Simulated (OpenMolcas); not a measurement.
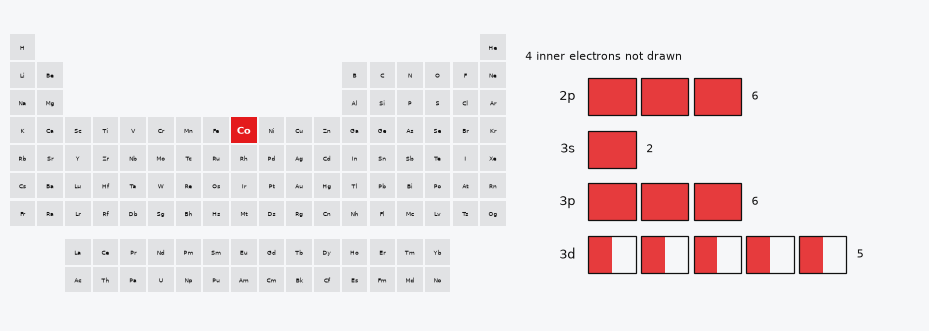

Left, the place of cobalt in the periodic table; right, the outer shells of the leading configuration of the lowest level: a box for each of the 2l + 1 orbitals, shaded by the share of the shell that is filled, with the electron count at the right.

Multiconfigurational calculation for Co⁴⁺ (part 1 of 2)

- system: Co⁴⁺, among 6 point charges of −0.8 e at 1.79 Å, octahedron (Oh), whose field is part of the energies.
- method: state-averaged CASSCF, active space 5 electrons in the shell 3d, basis ANO-RCC-VDZP, DKH2 scalar Hamiltonian, spin-orbit coupling by RASSI with atomic mean-field integrals (OpenMolcas)

The program's output (extracts):
```
--- SEWARD ---
Basis set label: CO.ANO-RCC...5S4P2D1F.

      Electronic valence basis set:
      ------------------
      Associated Effective Charge  27.000000 au
      Associated Actual Charge     27.000000 au
      Nuclear Model: Point charge

      Shell  nPrim  nBasis  Cartesian Spherical Contaminant
         s      21       5        X
         p      15       4        X
         d      10       2                 X
         f       6       1                 X
                  Relativistic Douglas-Kroll-Hess integrals:
                    - DKH order of Hamiltonian: 2
                    - DKH order of Properties : 0
                  Atomic mean-field integrals
--- RASSCF ---
Wave function specifications:
      -----------------------------

      Number of closed shell electrons          18
      Number of electrons in active shells       5
      Max number of holes in RAS1 space          0
      Max nr of electrons in RAS3 space          0
      Number of inactive orbitals                9
      Number of active orbitals                  5
      Number of secondary orbitals              20
      Spin quantum number                      2.5
      State symmetry                             1
Orbital specifications:
      -----------------------

      Symmetry species                           1   2
                                                ag  au
      Frozen orbitals                            0   0
      Inactive orbitals                          3   6
      Active orbitals                            5   0
      RAS1 orbitals                              0   0
      RAS2 orbitals                              5   0
      RAS3 orbitals                              0   0
      Secondary orbitals                         7  13
      Deleted orbitals                           0   0
      Number of basis functions                 15  19
      Number of CSFs                             1
      Number of root(s) required                 1
      Iter CI   SX   CI       RASSCF       Energy    max ROT     max BLB   max BLB  Level Ln srch  Step   QN
          iter iter root      energy       change     param      element    value   shift minimum  type update
 Nr of preliminary CI iterations:   1
      Total energies have been shifted. Add                -1000.00 au
        1   1    5    1  -392.94632562    0.00E+00  -2.22E-01*   5  11 2 -7.19E-01*  0.00   0.00    SX    NO
        2   1    5    1  -393.68143252   -7.35E-01* -2.76E-02    6  12 2  3.22E-01*  0.00   0.00    SX    NO
        3   1    4    1  -393.70659330   -2.52E-02*  2.45E-02    6  12 2 -5.49E-02*  0.00   0.00    SX    NO
        4   1    4    1  -393.70986198   -3.27E-03* -1.14E-02    6  12 2  3.99E-02*  0.00   0.00    SX    NO
        5   1    4    1  -393.71065684   -7.95E-04* -3.97E-03    6  12 2 -1.94E-02*  0.00   0.66    QN   YES
        6   1    3    1  -393.71096186   -3.05E-04* -1.19E-04    4  11 1  3.08E-04*  0.00   1.02    QN   YES
        7   1    3    1  -393.71096205   -1.88E-07* -1.99E-06    4  10 2  1.90E-05   0.00   1.01    QN   YES
        8   1    2    1  -393.71096205   -1.85E-10  -1.77E-07    6  12 2  2.03E-06   0.00   1.11    QN   YES
      Convergence after  8 iterations
        9   1    2    1  -393.71096205   -2.27E-12  -1.77E-07    3   9 1 -2.41E-08   0.00   1.11    QN   YES
      Natural orbitals and occupation numbers for root  1
      sym 1:   1.000000   1.000000   1.000000   1.000000   1.000000
::    RASSCF root number  1 Total energy:  -1393.71096205
--- RASSCF ---
Wave function specifications:
      -----------------------------

      Number of closed shell electrons          18
      Number of electrons in active shells       5
      Max number of holes in RAS1 space          0
      Max nr of electrons in RAS3 space          0
      Number of inactive orbitals                9
      Number of active orbitals                  5
      Number of secondary orbitals              20
      Spin quantum number                      1.5
      State symmetry                             1
Orbital specifications:
      -----------------------

      Symmetry species                           1   2
                                                ag  au
      Frozen orbitals                            0   0
      Inactive orbitals                          3   6
      Active orbitals                            5   0
      RAS1 orbitals                              0   0
      RAS2 orbitals                              5   0
      RAS3 orbitals                              0   0
      Secondary orbitals                         7  13
      Deleted orbitals                           0   0
      Number of basis functions                 15  19
      Number of CSFs                            24
      Number of root(s) required                24
      Iter CI   SX   CI       RASSCF       Energy    max ROT     max BLB   max BLB  Level Ln srch  Step   QN
          iter iter root      energy       change     param      element    value   shift minimum  type update
 Nr of preliminary CI iterations:   1
      Total energies have been shifted. Add                -1000.00 au
        1   1    3    0  -393.46586840    0.00E+00   1.38E-02    4  11 1 -2.53E-02*  0.00   0.00    SX    NO
        2   1    4    0  -393.46698402   -1.12E-03* -4.80E-03    6  10 2 -2.03E-02*  0.00   0.00    SX    NO
        3   1    4    0  -393.46715248   -1.68E-04* -2.74E-03    6  10 2  8.48E-03*  0.00   0.00    SX    NO
        4   1    4    0  -393.46719595   -4.35E-05*  1.40E-03    6  10 2 -4.63E-03*  0.00   0.00    SX    NO
        5   1    4    0  -393.46720774   -1.18E-05* -4.79E-04    6  10 2  2.38E-03*  0.00   0.66    QN   YES
        6   1    2    0  -393.46721210   -4.36E-06*  8.13E-07    6  10 2  3.04E-06   0.00   1.00    QN   YES
        7   1    2    0  -393.46721210   -1.11E-11  -1.49E-08    6   7 2  1.21E-07   0.00   1.00    QN   YES
      Convergence after  7 iterations
        8   1    2    0  -393.46721210    1.59E-12  -1.49E-08    6   7 2  1.24E-08   0.00   1.00    QN   YES
      Natural orbitals and occupation numbers for root  1
      sym 1:   1.032984   0.960839   0.671321   1.325293   1.009563
      Natural orbitals and occupation numbers for root  2
      sym 1:   0.744658   1.248145   0.885845   1.004738   1.116614
      Natural orbitals and occupation numbers for root  3
      sym 1:   0.903158   1.097876   0.727450   1.007569   1.263947
::    RASSCF root number  1 Total energy:  -1393.51964510
::    RASSCF root number  2 Total energy:  -1393.51964510
::    RASSCF root number  3 Total energy:  -1393.51964510
::    RASSCF root number  4 Total energy:  -1393.51880381
::    RASSCF root number  5 Total energy:  -1393.51880381
::    RASSCF root number  6 Total energy:  -1393.51880381
::    RASSCF root number  7 Total energy:  -1393.51846347
::    RASSCF root number  8 Total energy:  -1393.51846347
::    RASSCF root number  9 Total energy:  -1393.51830179
::    RASSCF root number 10 Total energy:  -1393.48740994
::    RASSCF root number 11 Total energy:  -1393.48740994
::    RASSCF root number 12 Total energy:  -1393.48740994
::    RASSCF root number 13 Total energy:  -1393.47236382
::    RASSCF root number 14 Total energy:  -1393.47236382
::    RASSCF root number 15 Total energy:  -1393.47236382
::    RASSCF root number 16 Total energy:  -1393.47166095
::    RASSCF root number 17 Total energy:  -1393.47166095
::    RASSCF root number 18 Total energy:  -1393.38936591
::    RASSCF root number 19 Total energy:  -1393.38936591
::    RASSCF root number 20 Total energy:  -1393.38936591
::    RASSCF root number 21 Total energy:  -1393.38809331
::    RASSCF root number 22 Total energy:  -1393.38809331
::    RASSCF root number 23 Total energy:  -1393.38809331
::    RASSCF root number 24 Total energy:  -1393.38749412
--- RASSCF ---
Wave function specifications:
      -----------------------------

      Number of closed shell electrons          18
      Number of electrons in active shells       5
      Max number of holes in RAS1 space          0
      Max nr of electrons in RAS3 space          0
      Number of inactive orbitals                9
      Number of active orbitals                  5
      Number of secondary orbitals              20
      Spin quantum number                      0.5
      State symmetry                             1
Orbital specifications:
      -----------------------

      Symmetry species                           1   2
                                                ag  au
      Frozen orbitals                            0   0
      Inactive orbitals                          3   6
      Active orbitals                            5   0
      RAS1 orbitals                              0   0
      RAS2 orbitals                              5   0
      RAS3 orbitals                              0   0
      Secondary orbitals                         7  13
      Deleted orbitals                           0   0
      Number of basis functions                 15  19
      Number of CSFs                            75
      Number of root(s) required                75
      Iter CI   SX   CI       RASSCF       Energy    max ROT     max BLB   max BLB  Level Ln srch  Step   QN
          iter iter root      energy       change     param      element    value   shift minimum  type update
 Nr of preliminary CI iterations:   1
      Total energies have been shifted. Add                -1000.00 au
        1   1    3    0  -393.32177442    0.00E+00  -8.25E-03    7  14 1 -1.52E-02*  0.00   0.00    SX    NO
        2   1    4    0  -393.32218469   -4.10E-04*  2.84E-03    6  10 2 -1.24E-02*  0.00   0.00    SX    NO
        3   1    4    0  -393.32224573   -6.10E-05*  1.63E-03    6  10 2  5.10E-03*  0.00   0.00    SX    NO
        4   1    4    0  -393.32226144   -1.57E-05* -8.30E-04    6  10 2 -2.79E-03*  0.00   0.00    SX    NO
        5   1    4    0  -393.32226567   -4.23E-06* -2.84E-04    6  10 2  1.43E-03*  0.00   0.66    QN   YES
        6   1    2    0  -393.32226722   -1.56E-06*  3.85E-07    7  14 1 -9.70E-07   0.00   1.00    QN   YES
        7   1    2    0  -393.32226722   -4.55E-12  -1.62E-08    6  10 2 -1.03E-07   0.00   1.01    QN   YES
      Convergence after  7 iterations
        8   1    2    0  -393.32226722    4.55E-13  -1.62E-08    6  10 2 -1.02E-08   0.00   1.01    QN   YES
      Natural orbitals and occupation numbers for root  1
      sym 1:   1.202914   1.208939   0.793673   0.784891   1.009584
      Natural orbitals and occupation numbers for root  2
      sym 1:   0.800215   1.018223   0.782433   1.196095   1.203034
      Natural orbitals and occupation numbers for root  3
      sym 1:   0.783076   1.191732   0.800248   1.020669   1.204276
::    RASSCF root number  1 Total energy:  -1393.43805672
::    RASSCF root number  2 Total energy:  -1393.43805672
::    RASSCF root number  3 Total energy:  -1393.43805672
::    RASSCF root number  4 Total energy:  -1393.43776463
::    RASSCF root number  5 Total energy:  -1393.43736091
::    RASSCF root number  6 Total energy:  -1393.43736091
::    RASSCF root number  7 Total energy:  -1393.43736091
::    RASSCF root number  8 Total energy:  -1393.43735349
::    RASSCF root number  9 Total energy:  -1393.43735349
::    RASSCF root number 10 Total energy:  -1393.43735349
::    RASSCF root number 11 Total energy:  -1393.43717658
::    RASSCF root number 12 Total energy:  -1393.43717658
::    RASSCF root number 13 Total energy:  -1393.43661221
::    RASSCF root number 14 Total energy:  -1393.40365130
::    RASSCF root number 15 Total energy:  -1393.40365130
::    RASSCF root number 16 Total energy:  -1393.40365130
::    RASSCF root number 17 Total energy:  -1393.40033431
::    RASSCF root number 18 Total energy:  -1393.40033431
::    RASSCF root number 19 Total energy:  -1393.39399943
::    RASSCF root number 20 Total energy:  -1393.39399943
::    RASSCF root number 21 Total energy:  -1393.39399943
::    RASSCF root number 22 Total energy:  -1393.39348004
::    RASSCF root number 23 Total energy:  -1393.39097342
::    RASSCF root number 24 Total energy:  -1393.39097342
::    RASSCF root number 25 Total energy:  -1393.39097342
::    RASSCF root number 26 Total energy:  -1393.37472665
::    RASSCF root number 27 Total energy:  -1393.37472665
::    RASSCF root number 28 Total energy:  -1393.37472665
::    RASSCF root number 29 Total energy:  -1393.37416622
::    RASSCF root number 30 Total energy:  -1393.37416622
```

(Continued in part 2.) Outcome of the run: converged.

Time and hardware: the OpenMolcas run behind this took 28 s of wall time on one thread of Arm Neoverse V1. Launch command: `OMP_NUM_THREADS=1 MOLCAS_MEM=1689 MOLCAS_PROJECT=a pymolcas a.inp > a.log`. The host was shared with other jobs, which can slow a run.
